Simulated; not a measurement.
# CaPd: from a first cell to all-electron results

What cell, bands and charges does CaPd have, and do the methods agree? The runs shown use PAW and LAPW. Its runs: cell and atoms relaxed (PAW); the reference run (LAPW and PAW).

Computed with an electronic-structure code (DFT r²SCAN, with the methods named in each step, unless a step's input says otherwise).

### Step 1. The system as given

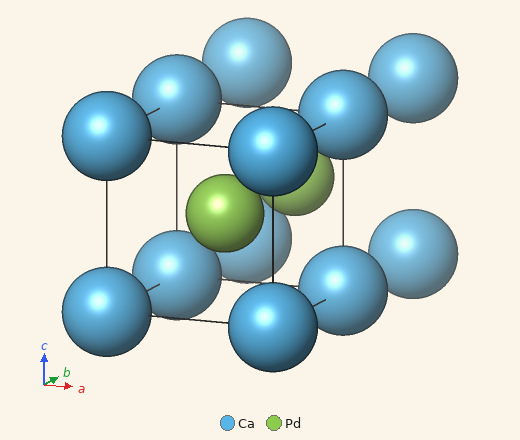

The starting structure, seen slightly off an axis (calcium blue, palladium green). 1×2×1 cells are drawn. Atoms on the faces are drawn again on the opposite ones.

Coordinates:

```cif
data_structure
_symmetry_space_group_name_H-M 'Pm-3m'
_symmetry_Int_Tables_number 221
_cell_length_a 3.5057
_cell_length_b 3.5057
_cell_length_c 3.5057
_cell_angle_alpha 90.000
_cell_angle_beta 90.000
_cell_angle_gamma 90.000
_cell_volume 43.08
loop_
_atom_site_label
_atom_site_type_symbol
_atom_site_symmetry_multiplicity
_atom_site_Wyckoff_symbol
_atom_site_fract_x
_atom_site_fract_y
_atom_site_fract_z
_atom_site_occupancy
Ca1 Ca 1 a 0.00000 0.00000 0.00000 1
Pd1 Pd 1 b 0.50000 0.50000 0.50000 1
```

The file gives the conventional cell by its symmetry; the runs use the cell typed in the input.

Atoms are numbered in the order of the input: Ca1, Pd2.

### Step 2. Cell and atoms relaxed, PAW

Contents of input.yaml:

```yaml
crystal:
  lattice:
    - [3.50568548, 0.0, 0.0]
    - [0.0, 3.50568548, 0.0]
    - [0.0, 0.0, 3.50568548]
  atoms:
    - { symbol: Ca, position: [0.0, 0.0, 0.0] }
    - { symbol: Pd, position: [0.5, 0.5, 0.5] }
kpoints:
  mp_grid: { grid: [12, 12, 12] }
scf:
  occupations: { method: fermi_dirac, width: 0.05 }
hamiltonian:
  xc: r2scan
  pseudopotentials: { kind: paw }
output:
  forces: true
  stress: true
relax:
  f_tol: 0.005
  max_steps: 50
  cell: {}
```

The run is started by

```console
$ dft run input.yaml --threads 1 --pin off --max-ram 2048MiB --backend cpu --events-out ev --progress --plain --runs-dir out
```

Standard output (excerpt; [...] marks lines left out):

```text
[...]
Pseudopotentials: kind: paw
Pseudopotential: Ca, paw, valence charge 10, recommended cutoff 500 eV (meta_gga)
Pseudopotential: Pd, paw, valence charge 18, recommended cutoff 500 eV (meta_gga)
Functional definition: r2SCAN
[...]
Crystal: 2 atoms, lattice volume = 43.084 Å³
Basis set: ecut = 500 eV, 1045 PW (Γ), exchange–correlation on 108×108×108 points (64 copies of the dense FFT grid, shifted against one another)
Bands: 18, of which v1, the nominal top of the filled ones, is band 14 counted from 1 (13 counted from 0)
Symmetry: 48 space group operations
Space group: Pm-3m (ITA 221), of the structure as read, at distance tolerance 3.5e-5 Å
k-points: 84 of 1728
[...]
SCF iter   1: F=—  HF=-8808.693038 eV  |F-HF|=—  |Δ(HF+E_count)|=         —  Δρ=1.25e-2  dr2=1.01e-1  dr2_τ=1.89e-2  ethr=1.77e-3  ⟨swp⟩=6.5  Hψ=8337  notcnv=0
[...]
relax step   1: F+E_penalty+E_count = -8808.74953280 eV  Δ(F+E_penalty+E_count) = +0.000e0 eV  max|allowed force component| = 1.717e-28 eV/Å  Δτ_max = 0.0000 Å  P = -0.082 GPa  Ω = 43.084 Å³  (7 SCF iters, dr2 threshold 1.00e-7 eV, accepted)
[...]
relax step   2: F+E_penalty+E_count = -8808.74959509 eV  Δ(F+E_penalty+E_count) = -6.228e-5 eV  max|allowed force component| = 2.136e-30 eV/Å  Δτ_max = 0.0000 Å  P = +0.030 GPa  Ω = 43.007 Å³  energy of the carried Pulay correction = +4.967e-5 eV  (6 SCF iters, dr2 threshold 1.67e-8 eV, accepted)
[...]
relax step   3: F+E_penalty+E_count = -8808.74954794 eV  Δ(F+E_penalty+E_count) = +4.715e-5 eV  max|allowed force component| = 1.032e-29 eV/Å  Δτ_max = 0.0000 Å  P = +0.029 GPa  Ω = 43.007 Å³  stress off target by 2.93e-2 GPa  SCF on the basis re-selected at this cell (its energy is not [...]
SCF converged after 6 iterations
Free energy (F): -8808.749548 eV
[...]
E sigma→0 (E₀):  -8808.746503 eV
Entropy (-TS):   -0.006090 eV (-3.045 meV/atom)
Fermi energy:    11.789457 eV
[...]
--- Forces (eV/Å), atoms counted from 1 ---
  atom   1  Ca    -0.00000000     0.00000000     0.00000000
  atom   2  Pd    -0.00000000    -0.00000000    -0.00000000
[...]
--- Stress (GPa, compression-positive) ---
        0.029329       0.000000      -0.000000
        0.000000       0.029329      -0.000000
       -0.000000      -0.000000       0.029329
  P = ⅓ Tr σ = 0.0293 GPa (0.293 kbar)
--- Relaxed structure (2 steps of the walk, 2 accepted, 1 SCFs on fresh bases) ---
  F+E_penalty+E_count = -8808.74954794 eV   max|allowed force component| = 1.032e-29 eV/Å   (the final SCF, on the basis selected at the relaxed cell)
  cell:  # Å, volume = 43.0066 Å³
    - [3.503577153796807, -1.6049416203226965e-35, -8.024708101613482e-36]
    - [0.0, 3.503577153796807, 0.0]
    - [-1.6049416203226965e-35, 0.0, 3.503577153796807]
  atoms:
    - { symbol: Ca, position: [-1.258980442217941e-35, 4.578110698974332e-36, -4.578110698974332e-36] }
    - { symbol: Pd, position: [0.5, 0.5, 0.5] }
```

Wall time 24 s (1 thread of Arm Neoverse V1, shared host); peak memory 0.44 GiB.

Relaxation path:

```tsv
step	energy from step 1 (eV/cell)	largest force component (eV/Å)	pressure (GPa)	volume (Å³)
1	0.0000	0.0000	-0.08	43.08
2	-0.0001	0.0000	0.03	43.01
3	0.0000	0.0000	0.03	43.01
```

Step 1 is the start. Step 3 repeats the geometry before on a plane-wave basis chosen anew for that cell, so the energy can jump there without any move; the table keeps such jumps.

| input's cell | before | after | change |
| --- | --- | --- | --- |
| a (Å) | 3.506 | 3.504 | -0.1 % |
| b (Å) | 3.506 | 3.504 | -0.1 % |
| c (Å) | 3.506 | 3.504 | -0.1 % |
| volume (Å³/atom) | 21.54 | 21.50 | -0.2 % |

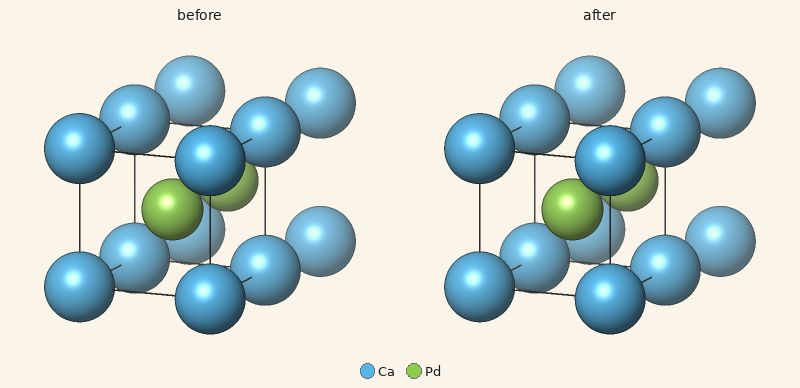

Start (left) and end (right) at the same scale.

### Step 3. The relaxed cell, LAPW

Contents of input.yaml:

```yaml
crystal:
  lattice:
    - [3.5035771538, 0.0, 0.0]
    - [0.0, 3.5035771538, 0.0]
    - [0.0, 0.0, 3.5035771538]
  atoms:
    - { symbol: Ca, position: [0.0, 0.0, 0.0] }
    - { symbol: Pd, position: [0.5, 0.5, 0.5] }
kpoints:
  mp_grid: { grid: [12, 12, 12] }
  band_path:
    path:
      - [0.0, 0.0, 0.0]
      - [0.0, 0.5, 0.0]
      - [0.5, 0.5, 0.0]
      - [0.0, 0.0, 0.0]
      - [0.5, 0.5, 0.5]
      - [0.0, 0.5, 0.0]
      - [0.5, 0.5, 0.5]
      - [0.5, 0.5, 0.0]
    npoints: 14
scf:
  occupations: { method: fermi_dirac, width: 0.05 }
hamiltonian:
  xc: r2scan
  pseudopotentials: { kind: all_electron, lapw: { basis_error: 0.0005 } }
output:
  forces: true
  stress: true
  eigenvalues: true
  populations: true
```

The run is started by

```console
$ dft run input.yaml --threads 1 --pin off --max-ram 2048MiB --backend cpu --events-out ev --progress --plain --runs-dir out
```

Standard output (excerpt; [...] marks lines left out):

```text
Ca: projections on atomic orbitals take those of the free atom 1s2 2s2 2p6 3s2 3p6 4s2, of charge +0.00 (hamiltonian.pseudopotentials.projection_atoms)
Pd: projections on atomic orbitals take those of the free atom 1s2 2s2 2p6 3s2 3p6 3d10 4s2 4p6 4d10, of charge +0.00 (hamiltonian.pseudopotentials.projection_atoms)
LAPW: plane waves up to 7.258 Å⁻¹, error target 5.0e-4 eV per atom; small_component_spin mean_spin; Ca in spheres of 1.422 Å, 16 of its electrons in bands, Dirac shells []; Pd in spheres of 1.612 Å, 18 of its electrons in bands, Dirac shells []
[...]
Pseudopotentials: kind: all_electron
Pseudopotential: Ca, LAPW, valence charge 16, Koelling and Harmon's equation, gaussian nucleus
Pseudopotential: Pd, LAPW, valence charge 18, Koelling and Harmon's equation, gaussian nucleus
[... 1 set-up line as earlier in the session ...]
[...]
Crystal: 2 atoms, lattice volume = 43.007 Å³
[...]
SCF iter  11: F=-155847.319540 eV  HF=-155847.319540 eV  |F-HF|=4.24e-8  |Δ(HF+E_count)|=   1.14e-7  Δρ=4.39e-6  dr2=1.59e-8  dr2_τ=2.35e-8  ethr=3.91e-10  ⟨swp⟩=3.0  Hψ=5844  notcnv=0
[...]
NSCF: frozen V_eff on 99 k-points
SCF converged after 11 iterations
Free energy (F): -155847.319540 eV
[...]
E sigma→0 (E₀):  -155847.316498 eV
Entropy (-TS):   -0.006085 eV (-3.042 meV/atom)
Fermi energy:    12.648392 eV
[...]
--- Forces (eV/Å), atoms counted from 1 ---
  atom   1  Ca    -0.00000000     0.00000000    -0.00000000
  atom   2  Pd    -0.00000000     0.00000000     0.00000000
[...]
--- Stress (GPa, compression-positive) ---
        0.022301      -0.000000       0.000000
       -0.000000       0.022301       0.000000
        0.000000       0.000000       0.022301
  P = ⅓ Tr σ = 0.0223 GPa (0.223 kbar)
--- Band table (eV; the first three rows and the last of 84) ---
[... band rows left out ...]
[...]
--- Löwdin populations: 2 sites ---
  site symbol       q [e]
     0     Ca     19.2463
     1     Pd     45.7532
  spilling = 0.015159 (of n_electrons = 66.000000)
```

Run time: 36 s. Hardware: 1 thread of Arm Neoverse V1, shared host; peak memory 0.49 GiB.

In short: pressure 0.02 GPa; no gap.

Levels at the path's labelled points, in eV from the Fermi level:

```tsv
point	band 14	band 15	band 16	band 17	band 18	band 19	band 20
Γ	-3.53	-2.15	-2.15	-2.15	3.30	3.30	6.10
X	-2.41	-2.41	-2.01	-1.53	-0.38	2.56	3.77
M	-2.68	-2.68	-1.51	0.26	1.52	1.52	3.69
Γ	-3.53	-2.15	-2.15	-2.15	3.30	3.30	6.10
R	-2.98	-1.48	-1.48	0.51	0.51	0.51	4.87
X	-2.41	-2.41	-2.01	-1.53	-0.38	2.56	3.77
R	-2.98	-1.48	-1.48	0.51	0.51	0.51	4.87
M	-2.68	-2.68	-1.51	0.26	1.52	1.52	3.69
```

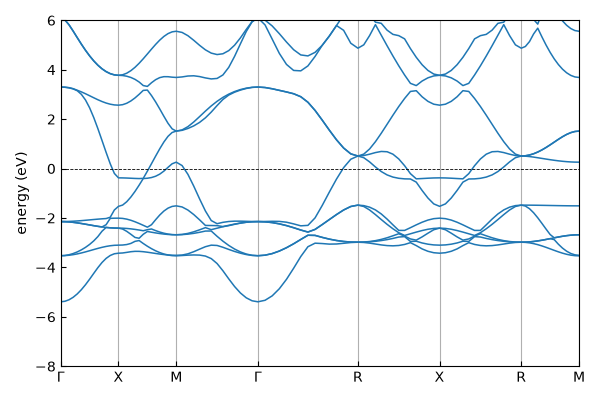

Bands along the path, counted from its Fermi level.

### Step 4. The relaxed cell, PAW

Contents of input.yaml:

```yaml
crystal:
  lattice:
    - [3.5035771538, 0.0, 0.0]
    - [0.0, 3.5035771538, 0.0]
    - [0.0, 0.0, 3.5035771538]
  atoms:
    - { symbol: Ca, position: [0.0, 0.0, 0.0] }
    - { symbol: Pd, position: [0.5, 0.5, 0.5] }
kpoints:
  mp_grid: { grid: [12, 12, 12] }
scf:
  occupations: { method: fermi_dirac, width: 0.05 }
hamiltonian:
  xc: r2scan
  pseudopotentials: { kind: paw }
output:
  forces: true
  stress: true
  eigenvalues: true
  populations: true
  write_density: true
  write_potential: true
  elf: true
  volumetric_format: npy
```

The run is started by

```console
$ dft run input.yaml --threads 1 --pin off --max-ram 2048MiB --backend cpu --events-out ev --progress --plain --runs-dir out
```

Standard output (excerpt; [...] marks lines left out):

```text
[...]
[... 4 set-up lines as earlier in the session ...]
[...]
Crystal: 2 atoms, lattice volume = 43.007 Å³
Basis set: ecut = 500 eV, 1045 PW (Γ), exchange–correlation on 108×108×108 points (64 copies of the dense FFT grid, shifted against one another)
Bands: 18, of which v1, the nominal top of the filled ones, is band 14 counted from 1 (13 counted from 0)
[... 2 set-up lines as earlier in the session ...]
k-points: 84 of 1728
[...]
SCF iter   1: F=—  HF=-8808.692842 eV  |F-HF|=—  |Δ(HF+E_count)|=         —  Δρ=1.25e-2  dr2=1.01e-1  dr2_τ=1.90e-2  ethr=1.77e-3  ⟨swp⟩=6.5  Hψ=8352  notcnv=0
[...]
SCF converged after 7 iterations
Free energy (F): -8808.749548 eV
[...]
E sigma→0 (E₀):  -8808.746503 eV
Entropy (-TS):   -0.006089 eV (-3.045 meV/atom)
Fermi energy:    11.789448 eV
[...]
--- Forces (eV/Å), atoms counted from 1 ---
  atom   1  Ca    -0.00000000    -0.00000000     0.00000000
  atom   2  Pd     0.00000000    -0.00000000     0.00000000
[...]
--- Stress (GPa, compression-positive) ---
        0.029372       0.000000       0.000000
        0.000000       0.029372       0.000000
        0.000000       0.000000       0.029372
  P = ⅓ Tr σ = 0.0294 GPa (0.294 kbar)
--- Band table (eV; the first three rows and the last of 84) ---
  k-point 0: bands = ["-74.5586", "-39.4689", "-39.4689", "-39.4689", "-30.5532", "-10.6112", "-10.6112", "-10.6112", "6.3967", "8.2600", "8.2600", "9.6412", "9.6412", "9.6412", "15.0872", "15.0872", "17.8886", "17.8886"]
[...]
--- Löwdin populations: 2 sites ---
  site symbol       q [e]
     0     Ca      9.2505
     1     Pd     17.7531
  spilling = 0.035587 (of n_electrons = 28.000000)
```

Wall time 13 s (1 thread of Arm Neoverse V1, shared host); peak memory 0.42 GiB.

Result: pressure 0.03 GPa; no gap.

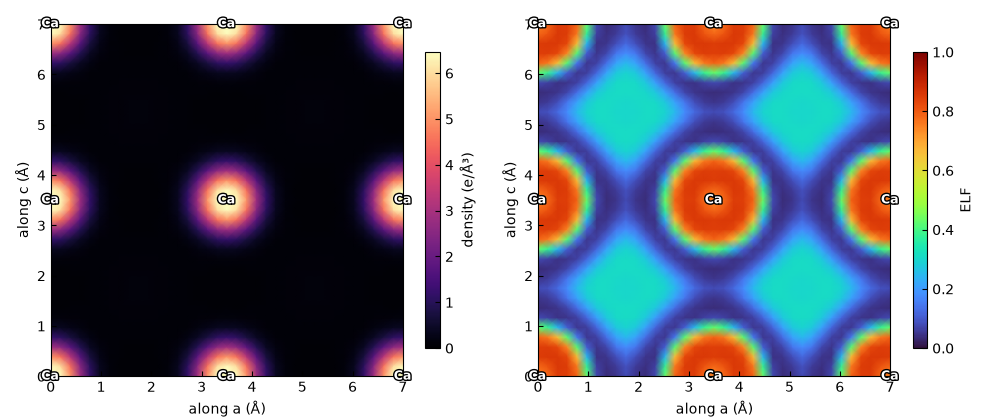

Density (left) and ELF (right) in a lattice plane of the grid's cell (edges 3.50 and 3.50 Å, at 0.000 of the third edge), which holds Ca. Only atoms in the plane are labelled. Both are smooth fields of the valence electrons: close to the nuclei they are not physical.

### Step 5. The series in one table

| run | pressure (GPa) | SCF cycles, by the record's count |
| --- | --- | --- |
| Relaxed cell, LAPW | 0.02 | 11 |
| Relaxed cell, PAW | 0.03 | 7 |

### Step 6. Summary of results

```
             quantity                  value
volume, relaxed (PAW)  21.503 Å³/atom, Pm-3m
           gap (LAPW)                   none
```

In words: Relaxing changes the volume by -0.2 %, to 21.50 Å³/atom. There is no gap at this level; the crystal is a metal here. In pressure, PAW differs from LAPW by less than 0.01 GPa.
